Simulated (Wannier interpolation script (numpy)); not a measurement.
# SnSb: spin Hall effect against filling

SnSb, cubic, space group Fm3̄m (No. 225), a = 6.130 Å. The run is a PBE calculation with spin–orbit coupling in the unnamed code; Wannier functions (4 × 4 × 4 k-points) carry it to the 88 × 88 × 88 points of the sum, with Fermi occupations at 300 K. In σ^z_xy the upper letter is the direction of the spin, the lower ones those of current and field. The unit, (ħ/e) S/cm, gives half the numbers of ħ/2e. In this cubic crystal one number holds for every such set of perpendicular axes, up to the sign.

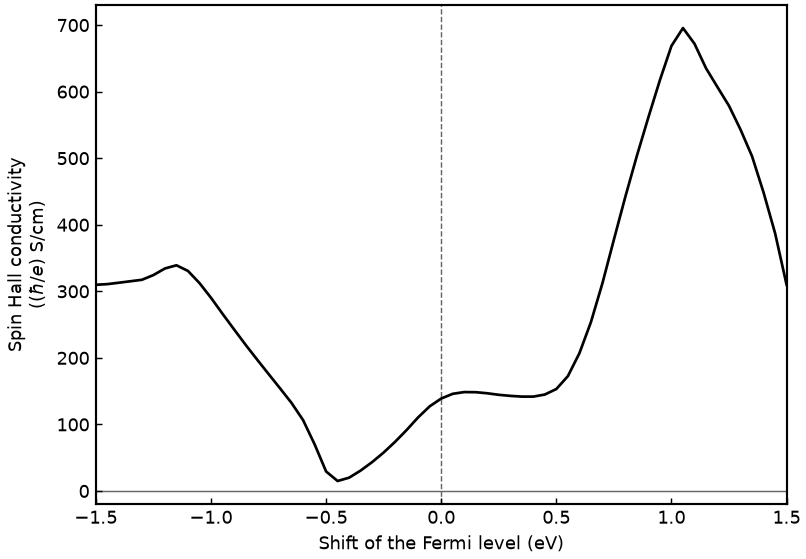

## Questions

1. What spin Hall conductivity does the plot give for the neutral crystal?
2. Does the sign change within the plot, and where?
3. Would a small change of filling matter?

## Answers

1. 139 (ħ/e) S/cm.
2. No.
3. Somewhat: within ±0.1 eV the value runs from 111 to 149 (ħ/e) S/cm.

Other potentials or Wannier functions can move such values by a tenth or more. Small kinks in the curve can come from the finite mesh. The shift moves the filling alone; the bands stay those of the pure crystal. Only the intrinsic part is computed, which comes from the bands of the perfect crystal; scattering at impurities adds to it in experiment.

Run time: 12 s on 2 threads of Arm Neoverse V2, shared host (Wannier interpolation script, sums over meshes up to 88×88×88, PBE, spin-orbit, SnSb, 2 atoms, k-mesh 4×4×4, cutoff 870 eV). The earlier runs whose files it reads are not counted.
